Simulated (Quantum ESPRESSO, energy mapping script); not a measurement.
# NaFeO2: energy mapping under PBE+U (4.5 eV), QE, GBRV

Wanted: the magnetic order of NaFeO2, its couplings and an estimate of its ordering temperature, by PBE+U (4.5 eV), QE, GBRV.

Program: Quantum ESPRESSO 7.5. Level of theory: PBE with U = 4.5 eV on Fe d, ortho-atomic projectors; plane waves, U on orthogonalised atomic orbitals unless named otherwise, collinear spin, no spin–orbit coupling. Results are calculated unless marked as measured.

The database entry behind the starting cell differs from later determinations by our own check (an axis about 1.0 % short against later determinations), so it need not match the best structure at ambient conditions.

## (1) Starting point

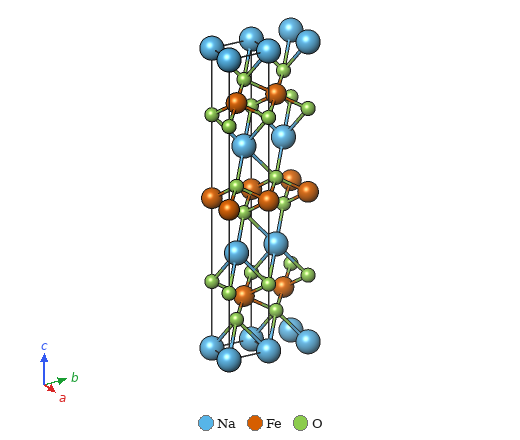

Start, viewed slightly off an axis; sodium blue, iron orange, oxygen green. 1×2×1 cells are drawn. This picture shows the conventional cell, with its axes. Bonds to atoms that aren't drawn are left out. Some periodic images of atoms are drawn too.

As a file:

```cif
data_structure
_symmetry_space_group_name_H-M 'P 1'
_symmetry_Int_Tables_number 1
_cell_length_a 5.5900
_cell_length_b 5.5900
_cell_length_c 5.5900
_cell_angle_alpha 31.330
_cell_angle_beta 31.330
_cell_angle_gamma 31.330
_cell_volume 41.92
loop_
_atom_site_label
_atom_site_type_symbol
_atom_site_fract_x
_atom_site_fract_y
_atom_site_fract_z
_atom_site_occupancy
Na1 Na 0.00000 0.00000 0.00000 1
Fe2 Fe 0.50000 0.50000 0.50000 1
O3 O 0.77800 0.77800 0.77800 1
O4 O 0.22200 0.22200 0.22200 1
```

A Hubbard U penalises fractional filling of the shell. It raises the cost of virtual hops to the neighbours, so couplings that rest on such hops usually weaken. These runs use Quantum ESPRESSO.

## (2) Parallel start in cell A (8 atoms)

The parallel order is the zero of energy for this cell and mesh.

The potential files are GBRV's for PBE; pw.x takes the functional from them. The tables below number the atoms in the order of the source structure, while pw.in lists the atoms with a U first.

Contents of pw.in:

```
&control
  calculation = 'scf'
  prefix = 'pw'
  outdir = './tmp/'
  pseudo_dir = './pseudo/'
  verbosity = 'low'
/
&system
  ibrav = 0
  nat = 8
  ntyp = 3
  ecutwfc = 45
  ecutrho = 360
  nbnd = 55
  occupations = 'smearing'
  smearing = 'fd'
  degauss = 0.00367493
  nspin = 2
  starting_magnetization(1) = 0.2500
/
&electrons
  conv_thr = 2.0e-08
  electron_maxstep = 120
  mixing_beta = 0.3
  mixing_mode = 'plain'
/
ATOMIC_SPECIES
  Fe 55.8450 Fe.upf
  Na 22.9898 Na.upf
  O 15.9990 O.upf
CELL_PARAMETERS angstrom
  -1.50936887 2.61430357 0.00000000
  -4.52810662 -2.61430357 0.00000000
  1.50936887 0.87143452 5.31135646
ATOMIC_POSITIONS crystal
  Fe 0.50000000 0.00000000 0.50000000
  Fe 0.00000000 0.50000000 0.50000000
  Na 0.50000000 0.50000000 0.00000000
  Na 0.00000000 0.00000000 0.00000000
  O 0.50000000 0.27800000 0.33400000
  O 0.00000000 0.77800000 0.33400000
  O 0.50000000 0.72200000 0.66600000
  O 0.00000000 0.22200000 0.66600000
K_POINTS automatic
  7 4 4 0 0 0
HUBBARD {ortho-atomic}
U Fe-3d 4.5
```

Command:

```sh
> OMP_NUM_THREADS=1 mpirun -n 8 pw.x -nk 8 -in pw.in > pw.out
```

The program printed:

```text
Program PWSCF v.7.5 starts
[...]
unit-cell volume          =     565.7355 (a.u.)^3
     number of atoms/cell      =            8
[...]
number of electrons       =        74.00
     number of Kohn-Sham states=           55
     kinetic-energy cutoff     =      45.0000  Ry
     charge density cutoff     =     360.0000  Ry
     scf convergence threshold =      2.0E-08
[...]
Exchange-correlation= SLA  PW   PBE  PBE
[...]
Hubbard projectors: ortho-atomic
     Hubbard parameters of DFT+U (Dudarev formulation) in eV:
[...]
atomic species   magnetization
[...]
4 Sym. Ops., with inversion, found
[...]
number of k points=    40  Fermi-Dirac smearing, width (Ry)=  0.0037
[...]
Number of occupied Hubbard levels =   10.0000
     Atomic wfc used for Hubbard projectors are orthogonalized
[...]
iteration #  1     ecut=    45.00 Ry     beta= 0.30
[...]
Number of occupied Hubbard levels =   10.6650
     total energy              =    -820.11519751 Ry
     estimated scf accuracy    <       2.19570983 Ry
     total magnetization       =    10.00 Bohr mag/cell
     absolute magnetization    =    10.00 Bohr mag/cell
     iteration #  2     ecut=    45.00 Ry     beta= 0.30
[...]
total energy              =    -820.42953596 Ry
     estimated scf accuracy    <       0.24584518 Ry
     total magnetization       =    10.00 Bohr mag/cell
     absolute magnetization    =    10.00 Bohr mag/cell
     iteration #  3     ecut=    45.00 Ry     beta= 0.30
[...]
total energy              =    -820.44842764 Ry
     estimated scf accuracy    <       0.06664837 Ry
     total magnetization       =    10.00 Bohr mag/cell
     absolute magnetization    =    10.00 Bohr mag/cell
     iteration #  4     ecut=    45.00 Ry     beta= 0.30
[...]
total energy              =    -820.45787944 Ry
     estimated scf accuracy    <       0.01737381 Ry
     total magnetization       =    10.00 Bohr mag/cell
     absolute magnetization    =    10.00 Bohr mag/cell
     iteration #  5     ecut=    45.00 Ry     beta= 0.30
[...]
total energy              =    -820.45973772 Ry
     estimated scf accuracy    <       0.00161954 Ry
     total magnetization       =    10.00 Bohr mag/cell
     absolute magnetization    =    10.00 Bohr mag/cell
     iteration #  6     ecut=    45.00 Ry     beta= 0.30
[...]
total energy              =    -820.46001203 Ry
     estimated scf accuracy    <       0.00044281 Ry
     total magnetization       =    10.00 Bohr mag/cell
     absolute magnetization    =    10.00 Bohr mag/cell
     iteration #  7     ecut=    45.00 Ry     beta= 0.30
[...]
total energy              =    -820.46012170 Ry
     estimated scf accuracy    <       0.00004491 Ry
     total magnetization       =    10.00 Bohr mag/cell
     absolute magnetization    =    10.00 Bohr mag/cell
     iteration #  8     ecut=    45.00 Ry     beta= 0.30
[...]
total energy              =    -820.46014302 Ry
     estimated scf accuracy    <       0.00000495 Ry
     total magnetization       =    10.00 Bohr mag/cell
     absolute magnetization    =    10.00 Bohr mag/cell
     iteration #  9     ecut=    45.00 Ry     beta= 0.30
[...]
total energy              =    -820.46014548 Ry
     estimated scf accuracy    <       0.00000107 Ry
     total magnetization       =    10.00 Bohr mag/cell
     absolute magnetization    =    10.00 Bohr mag/cell
     iteration # 10     ecut=    45.00 Ry     beta= 0.30
[...]
total energy              =    -820.46014620 Ry
     estimated scf accuracy    <       0.00000006 Ry
     total magnetization       =    10.00 Bohr mag/cell
     absolute magnetization    =    10.00 Bohr mag/cell
     iteration # 11     ecut=    45.00 Ry     beta= 0.30
[...]
Magnetic moment per site  (integrated on atomic sphere of radius R)
     atom   1 (R=0.267)  charge= 12.9231  magn=  3.9387
     atom   2 (R=0.267)  charge= 12.9231  magn=  3.9387
     atom   3 (R=0.340)  charge=  8.0511  magn=  0.0088
     atom   4 (R=0.340)  charge=  8.0511  magn=  0.0088
     atom   5 (R=0.267)  charge=  5.4674  magn=  0.2923
     atom   6 (R=0.267)  charge=  5.4674  magn=  0.2923
     atom   7 (R=0.267)  charge=  5.4674  magn=  0.2923
     atom   8 (R=0.267)  charge=  5.4674  magn=  0.2923
     End of self-consistent calculation
     =================== HUBBARD OCCUPATIONS ===================
     ------------------------ ATOM    1 ------------------------
     Tr[ns(  1)] (up, down, total) =   4.97825  0.72672  5.70496
     Atomic magnetic moment for atom   1 =   4.25153
     SPIN  1
     eigenvalues:
       0.994  0.995  0.995  0.997  0.997
     eigenvectors (columns):
      -1.000 -0.000 -0.000 -0.000 -0.000
       0.000 -0.411 -0.237  0.763  0.438
       0.000 -0.237  0.411  0.438 -0.763
[...]
-0.000 -0.000  0.176 -0.096 -0.000
      -0.000 -0.000 -0.096  0.152 -0.000
      -0.000 -0.096 -0.000 -0.000  0.152
     Number of occupied Hubbard levels =   11.4099
 ------ SPIN UP ------------
          k = 0.0000 0.0000 0.0000 (  2881 PWs)   bands (ev):
   -81.7720 -81.7678 -47.8555 -47.8489 -47.7080 -47.6714 -47.6600 -47.6599
   -41.7272 -41.7057 -13.8134 -13.6508 -13.6339 -13.5870 -13.5870 -13.5823
    -9.9328  -8.4908  -8.3217  -7.6467   0.9760   1.1347   1.1347   1.3494
     1.7426   2.6134   2.8502   2.8503   3.2592   3.6344   4.3150   5.1448
     5.9714   6.2667   7.1748   7.5145   7.7416   7.7417   8.9736   9.7454
     9.7504   9.7505  12.2915  15.7940  16.7487  17.4812  18.7525  19.3138
    21.0498  23.1676  23.4034  25.0331  25.0701  25.0701  25.6929
          k = 0.0000 0.0000 0.1421 (  2860 PWs)   bands (ev):
   -81.7720 -81.7678 -47.8554 -47.8488 -47.7080 -47.6714 -47.6600 -47.6599
   -41.7272 -41.7057 -13.8140 -13.6604 -13.6340 -13.5871 -13.5871 -13.5820
    -9.8751  -8.4781  -8.3369  -7.7139   1.0046   1.1365   1.1365   1.4466
     1.7435   2.6010   2.8510   2.8511   3.2593   3.6246   4.3554   5.2027
[...]
20.7969  23.0487  23.5635  24.9807  24.9807  25.3716  25.8863
          k =-0.0000 0.0000-0.2842 (  2858 PWs)   bands (ev):
[...]
20.4774  23.1041  24.3539  24.9102  24.9103  25.5922  26.1093
          k =-0.1250-0.0722 0.0474 (  2866 PWs)   bands (ev):
[...]
20.9929  22.3686  23.6868  24.1328  24.2571  25.4465  25.8598
          k =-0.1250-0.0722 0.1895 (  2893 PWs)   bands (ev):
[...]
20.7993  22.7339  23.6462  24.2030  24.3432  25.3686  26.8252
          k =-0.1250-0.0722-0.2368 (  2875 PWs)   bands (ev):
[...]
20.5862  23.0652  23.4641  23.9104  24.7496  25.4620  26.1672
          k =-0.1250-0.0722-0.0947 (  2869 PWs)   bands (ev):
[...]
20.7929  22.5667  23.5461  23.5517  24.4299  25.5724  25.9926
          k = 0.2500 0.1443-0.0947 (  2878 PWs)   bands (ev):
[...]
21.5791  21.5791  22.4547  22.4547  25.6014  25.6015  26.0028
          k = 0.2500 0.1443 0.0474 (  2876 PWs)   bands (ev):
[...]
21.2577  21.4763  22.4975  23.1446  24.8851  25.4949  26.1273
          k = 0.2500 0.1443-0.3789 (  2880 PWs)   bands (ev):
[...]
21.3101  21.3101  23.5159  23.5159  24.0719  24.0719  26.4355
          k =-0.0714 0.1237 0.0000 (  2874 PWs)   bands (ev):
[...]
k =-0.0714 0.1237 0.1421 (  2870 PWs)   bands (ev):
[...]
[... cut ...]
[...]
k = 0.1786 0.2681-0.0947 (  2880 PWs)   bands (ev):
[...]
k = 0.1786 0.2681 0.0474 (  2877 PWs)   bands (ev):
[...]
k = 0.1786 0.2681-0.3789 (  2872 PWs)   bands (ev):
[...]
k =-0.1429 0.2474 0.0000 (  2894 PWs)   bands (ev):
[...]
k =-0.1429 0.2474 0.1421 (  2901 PWs)   bands (ev):
[...]
k =-0.1429 0.2474-0.2842 (  2894 PWs)   bands (ev):
[...]
k =-0.2679 0.1753 0.0474 (  2886 PWs)   bands (ev):
[...]
k =-0.2679 0.1753 0.1895 (  2878 PWs)   bands (ev):
[...]
k =-0.2679 0.1753-0.2368 (  2896 PWs)   bands (ev):
[...]
k =-0.2679 0.1753-0.0947 (  2897 PWs)   bands (ev):
[...]
k = 0.1071 0.3918-0.0947 (  2878 PWs)   bands (ev):
[...]
k = 0.1071 0.3918 0.0474 (  2884 PWs)   bands (ev):
[...]
k = 0.1071 0.3918-0.3789 (  2874 PWs)   bands (ev):
[...]
k =-0.2143 0.3712 0.0000 (  2888 PWs)   bands (ev):
[...]
k =-0.2143 0.3712 0.1421 (  2895 PWs)   bands (ev):
[...]
k =-0.2143 0.3712-0.2842 (  2892 PWs)   bands (ev):
[...]
k =-0.3393 0.2990 0.0474 (  2895 PWs)   bands (ev):
[...]
k =-0.3393 0.2990 0.1895 (  2886 PWs)   bands (ev):
[...]
k =-0.3393 0.2990-0.2368 (  2886 PWs)   bands (ev):
[...]
21.6224  21.8964  23.2477  23.2572  24.2659  24.3482  25.6570
          k =-0.3393 0.2990-0.0947 (  2894 PWs)   bands (ev):
[...]
21.6328  21.9601  23.3272  23.4396  24.1592  24.5400  25.4449
          k = 0.0357 0.5155-0.0947 (  2890 PWs)   bands (ev):
[...]
21.6990  21.6990  23.9739  23.9739  24.8654  24.8654  25.9686
          k = 0.0357 0.5155 0.0474 (  2881 PWs)   bands (ev):
[...]
21.5741  21.6074  23.8982  23.9199  24.1331  24.4265  25.9459
          k = 0.0357 0.5155-0.3789 (  2900 PWs)   bands (ev):
[...]
-41.6996 -41.6996 -13.7971 -13.7971 -13.6277 -13.6277 -13.5764 -13.5763
    -7.8774  -7.8774  -7.5372  -7.5372   3.5358   3.5358   4.8264   4.8264
     6.0542   6.0542   6.5617   6.5617   6.9363   6.9363   7.7782   7.7782
    11.4108  11.4108  12.1388  12.1389  12.1829  12.1829  13.2597  13.2598
    13.7994  13.7994  15.9555  15.9555  18.1895  18.1895  20.4915  20.4915
    21.5005  21.5005  23.7001  23.7001  24.4809  24.4809  25.8595
     the Fermi energy is    10.5828 ev
!    total energy              =    -820.46014667 Ry
     estimated scf accuracy    <       0.00000002 Ry
     smearing contrib. (-TS)   =      -0.00000000 Ry
     internal energy E=F+TS    =    -820.46014666 Ry
     The total energy is F=E-TS. E is the sum of the following terms:
     one-electron contribution =    -525.35957825 Ry
     hartree contribution      =     296.79062546 Ry
     xc contribution           =    -117.18493597 Ry
     ewald contribution        =    -474.90424148 Ry
     Hubbard energy            =       0.19798357 Ry
     total magnetization       =    10.00 Bohr mag/cell
     absolute magnetization    =    10.00 Bohr mag/cell
     convergence has been achieved in  11 iterations
=------------------------------------------------------------------------------=
   JOB DONE.
=------------------------------------------------------------------------------=
```

Run time: 35 s. Hardware: 8 MPI ranks of Intel Xeon Platinum 8559C (Emerald Rapids), shared host; peak memory 1.2 GiB.

Spin moment in the sphere by atom:

```tsv
atom	spin moment in the sphere (μB)
Na1	0.01
Na2	0.01
Fe3	3.94
Fe4	3.94
O5	0.29
O6	0.29
O7	0.29
O8	0.29
```

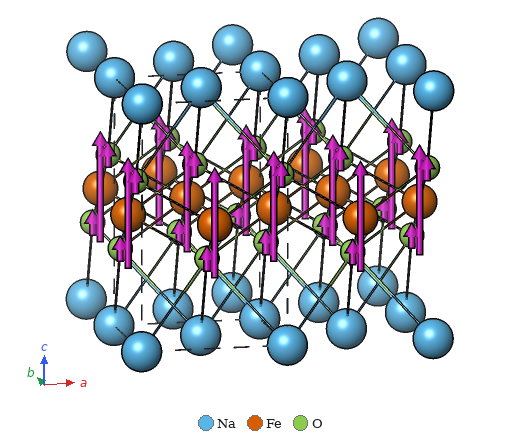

Spin moment in the sphere as arrows, the longest 3.94 μB. Up and down stand for the sign. Arrows give size and sign along the axis of quantisation, drawn up and down the page. Each arrow also spans its atom, so small moments look longer than they are. 2×2×1 cells are drawn. Some periodic images of atoms are drawn too.

The run ends ferromagnetic.

## (3) Run 2 (compensated +−; cell A, 8 atoms)

This order reverses 4 of the 6 neighbours at 3.02 Å and 4 of the 6 neighbours at 5.59 Å, counted for an average magnetic atom.

pw.in: that of step 2 with these lines changed.

```diff
@@ -10,6 +10,6 @@
   nat = 8
-  ntyp = 3
+  ntyp = 4
   ecutwfc = 45
   ecutrho = 360
-  nbnd = 55
+  nbnd = 50
   occupations = 'smearing'
@@ -19,2 +19,3 @@
   starting_magnetization(1) = 0.2500
+  starting_magnetization(2) = -0.2500
 /
@@ -27,3 +28,4 @@
 ATOMIC_SPECIES
-  Fe 55.8450 Fe.upf
+  Fe1 55.8450 Fe.upf
+  Fe2 55.8450 Fe.upf
   Na 22.9898 Na.upf
@@ -35,4 +37,4 @@
 ATOMIC_POSITIONS crystal
-  Fe 0.50000000 0.00000000 0.50000000
-  Fe 0.00000000 0.50000000 0.50000000
+  Fe1 0.50000000 0.00000000 0.50000000
+  Fe2 0.00000000 0.50000000 0.50000000
   Na 0.50000000 0.50000000 0.00000000
@@ -46,2 +48,3 @@
 HUBBARD {ortho-atomic}
-U Fe-3d 4.5
+U Fe1-3d 4.5
+U Fe2-3d 4.5
```

The program printed:

```text
[banner, memory and clock lines left out]
Program PWSCF v.7.5 starts
[...]
unit-cell volume          =     565.7355 (a.u.)^3
     number of atoms/cell      =            8
[...]
number of electrons       =        74.00
     number of Kohn-Sham states=           50
     kinetic-energy cutoff     =      45.0000  Ry
     charge density cutoff     =     360.0000  Ry
     scf convergence threshold =      2.0E-08
[...]
Exchange-correlation= SLA  PW   PBE  PBE
[...]
Hubbard projectors: ortho-atomic
     Hubbard parameters of DFT+U (Dudarev formulation) in eV:
[...]
atomic species   magnetization
[...]
4 Sym. Ops., with inversion, found
[...]
number of k points=    40  Fermi-Dirac smearing, width (Ry)=  0.0037
[...]
Number of occupied Hubbard levels =   10.0000
     Atomic wfc used for Hubbard projectors are orthogonalized
[...]
iteration #  1     ecut=    45.00 Ry     beta= 0.30
[...]
Number of occupied Hubbard levels =   10.7010
     total energy              =    -820.12513908 Ry
     estimated scf accuracy    <       2.17534333 Ry
     total magnetization       =    -0.00 Bohr mag/cell
     absolute magnetization    =     9.38 Bohr mag/cell
     iteration #  2     ecut=    45.00 Ry     beta= 0.30
[...]
total energy              =    -820.43798097 Ry
     estimated scf accuracy    <       0.28016254 Ry
     total magnetization       =     0.00 Bohr mag/cell
     absolute magnetization    =     8.58 Bohr mag/cell
     iteration #  3     ecut=    45.00 Ry     beta= 0.30
[...]
total energy              =    -820.46183554 Ry
     estimated scf accuracy    <       0.07038368 Ry
     total magnetization       =    -0.00 Bohr mag/cell
     absolute magnetization    =     8.93 Bohr mag/cell
[...]
total energy              =    -820.47352042 Ry
[...]
iteration # 11     ecut=    45.00 Ry     beta= 0.30
[...]
total energy              =    -820.47352082 Ry
     estimated scf accuracy    <       0.00000009 Ry
     total magnetization       =     0.00 Bohr mag/cell
     absolute magnetization    =     8.98 Bohr mag/cell
     iteration # 12     ecut=    45.00 Ry     beta= 0.30
[...]
Magnetic moment per site  (integrated on atomic sphere of radius R)
     atom   1 (R=0.267)  charge= 12.9317  magn=  3.8879
     atom   2 (R=0.267)  charge= 12.9317  magn= -3.8879
     atom   3 (R=0.340)  charge=  8.0508  magn=  0.0097
[...]
-9.6812  -8.0946  -8.0919  -7.4104   1.5260   1.6739   2.0187   2.2874
[...]
21.2424  23.5467
          k = 0.0000 0.0000 0.1421 (  2860 PWs)   bands (ev):
[...]
21.1658  23.4890
          k =-0.0000 0.0000-0.2842 (  2858 PWs)   bands (ev):
[...]
21.0930  23.5058
          k =-0.1250-0.0722 0.0474 (  2866 PWs)   bands (ev):
[...]
k =-0.1250-0.0722 0.1895 (  2893 PWs)   bands (ev):
[...]
k =-0.1250-0.0722-0.2368 (  2875 PWs)   bands (ev):
[...]
k =-0.1250-0.0722-0.0947 (  2869 PWs)   bands (ev):
[...]
k = 0.2500 0.1443-0.0947 (  2878 PWs)   bands (ev):
[...]
k = 0.2500 0.1443 0.0474 (  2876 PWs)   bands (ev):
[...]
k = 0.2500 0.1443-0.3789 (  2880 PWs)   bands (ev):
[...]
k =-0.0714 0.1237 0.0000 (  2874 PWs)   bands (ev):
[...]
[... cut ...]
[...]
k =-0.1964 0.0515-0.2368 (  2888 PWs)   bands (ev):
[...]
k =-0.1964 0.0515-0.0947 (  2870 PWs)   bands (ev):
[...]
k = 0.1786 0.2681-0.0947 (  2880 PWs)   bands (ev):
[...]
k = 0.1786 0.2681 0.0474 (  2877 PWs)   bands (ev):
[...]
k =-0.1429 0.2474 0.0000 (  2894 PWs)   bands (ev):
[...]
k =-0.1429 0.2474 0.1421 (  2901 PWs)   bands (ev):
[...]
k = 0.1071 0.3918 0.0474 (  2884 PWs)   bands (ev):
[...]
k =-0.3393 0.2990 0.0474 (  2895 PWs)   bands (ev):
[...]
k =-0.3393 0.2990 0.1895 (  2886 PWs)   bands (ev):
[...]
k =-0.3393 0.2990-0.2368 (  2886 PWs)   bands (ev):
[...]
k =-0.3393 0.2990-0.0947 (  2894 PWs)   bands (ev):
[...]
k = 0.0357 0.5155-0.0947 (  2890 PWs)   bands (ev):
[...]
k = 0.0357 0.5155 0.0474 (  2881 PWs)   bands (ev):
[...]
21.0878  21.3216
          k = 0.0357 0.5155-0.3789 (  2900 PWs)   bands (ev):
[...]
7.1186   7.4272   7.5409   8.7040   9.4115  11.7320  12.0823  12.3249
    13.2487  13.5863  15.7364  15.8016  17.8541  18.0887  19.6561  20.1803
    21.2201  21.2812
     the Fermi energy is    10.6547 ev
!    total energy              =    -820.47352105 Ry
     estimated scf accuracy    <       0.00000002 Ry
     smearing contrib. (-TS)   =      -0.00000000 Ry
     internal energy E=F+TS    =    -820.47352105 Ry
     The total energy is F=E-TS. E is the sum of the following terms:
     one-electron contribution =    -525.53976400 Ry
     hartree contribution      =     296.90221154 Ry
     xc contribution           =    -117.14339887 Ry
     ewald contribution        =    -474.90424148 Ry
     Hubbard energy            =       0.21167176 Ry
     total magnetization       =    -0.00 Bohr mag/cell
     absolute magnetization    =     8.98 Bohr mag/cell
     convergence has been achieved in  12 iterations
```

The job ended after 36 s (8 MPI ranks; peak memory 1.2 GiB).

Spin moment in the sphere by atom:

```tsv
atom	spin moment in the sphere (μB)
Na1	0.01
Na2	-0.01
Fe3	3.89
Fe4	-3.89
O5	-0.08
O6	0.08
O7	-0.08
O8	0.08
```

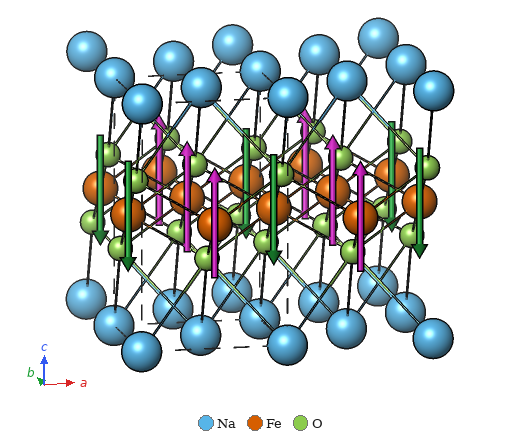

Spin moment in the sphere as arrows, the longest 3.89 μB. Up and down stand for the sign. Arrows give size and sign along the axis of quantisation, drawn up and down the page. The two directions have two colours. 2×2×1 cells are drawn. Some periodic images of atoms are drawn too.

The run ends antiferromagnetic, 90.98 meV a magnetic atom below the parallel order of its cell.

(Part 1 of 2 ends here.)

[Logs and program files are shortened in this print: banners, set-up blocks, solver, clock and traceback lines can be left out without a mark of their own.]

[Logs are printed without paths, hosts, clocks, repeated set-up lines and the standing remarks that a program may print on its own settings, such as how far it seeks lower states.]

[Hosts, paths, dates, database ids (printed as entryN), source tags and the programs' standing remarks are cut or masked in the printed files.]

[Where a cell is said to come from a database of computed structures, the database is the Materials Project.]
